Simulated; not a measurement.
# NaH: vibrational heat capacity

NaH (space group Fm3̄m, No. 225); a = 4.791 Å. The phonons behind the curve were computed with PBEsol by linear response on a 4 × 4 × 4 mesh of wavevectors (a plane-wave cutoff of 420 eV and 8 × 8 × 8 k-points), at the computed lattice constants.

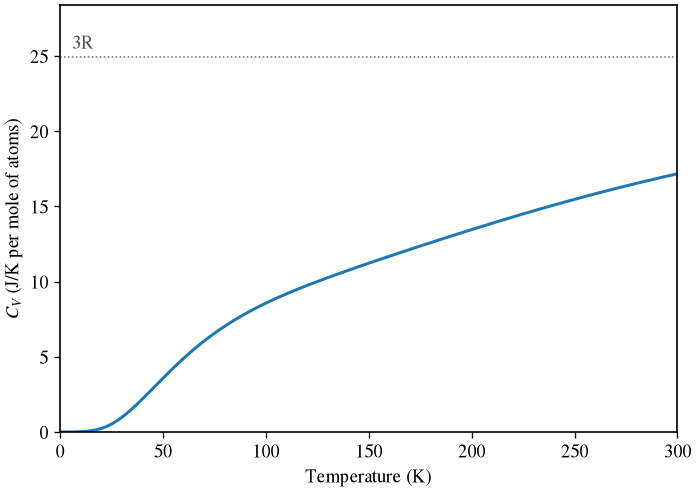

At 300 K the heat capacity is 17.2 J/K per mole of atoms, 69 % of the classical 3R = 24.9. Half of 3R is reached at 177 K. The highest phonon frequency is 892 cm⁻¹, which corresponds to 1283 K: far below that temperature the stiffest modes are hardly excited. All of this is harmonic, at constant volume.

The run (DFPT phonons, PBEsol, NaH, 2 atoms, k-mesh 8×8×8, cutoff 420 eV, q-mesh 4×4×4) took 22 s on 4 threads of Arm Neoverse V1, shared host.
